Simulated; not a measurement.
# Lattice thermal conductivity of GaAs from first principles

GaAs (space group F4̄3m, No. 216); a = 5.603 Å. LDA force constants from the program, at the computed lattice constants; third-order terms from a 3 × 3 × 3 supercell, between atoms up to 4.8 Å apart, 19 × 19 × 19 phonon wavevectors.

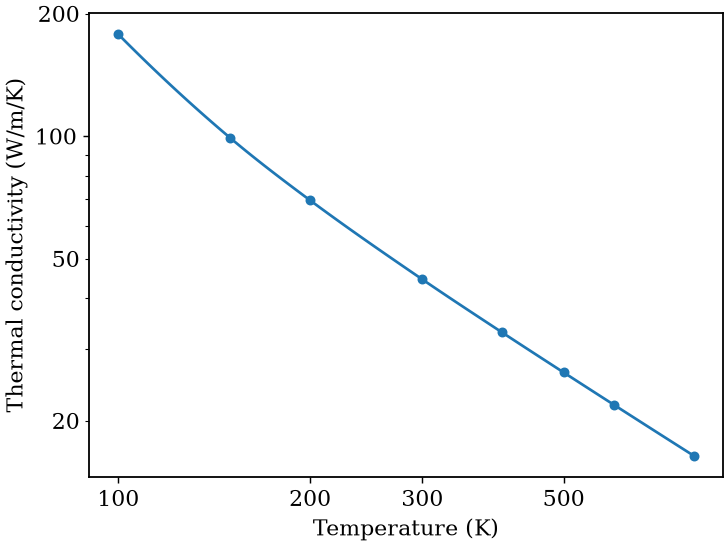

At 300 K the lattice conducts 44 W/m/K. From 300 K up the conductivity falls as T to the power −1.02, close to the 1/T that scattering between three phonons gives. Three-phonon scattering and scattering by natural isotopes are included, solved beyond the relaxation-time approximation. Four-phonon processes, which would lower the values, aren't included, nor are surfaces and defects, which limit real samples at low temperature.

Cost of the run (finite-displacement phonons and thermal conductivity, LDA, GaAs, 2 atoms in the unit cell, k-mesh 12×12×12, cutoff 420 eV, q-mesh 6×6×6, third-order supercell 3×3×3, dense mesh 19×19×19): 18 min of wall time on 1 × NVIDIA GB200 (shared by up to 2 runs) with 18 threads of Arm Neoverse V2, shared host.
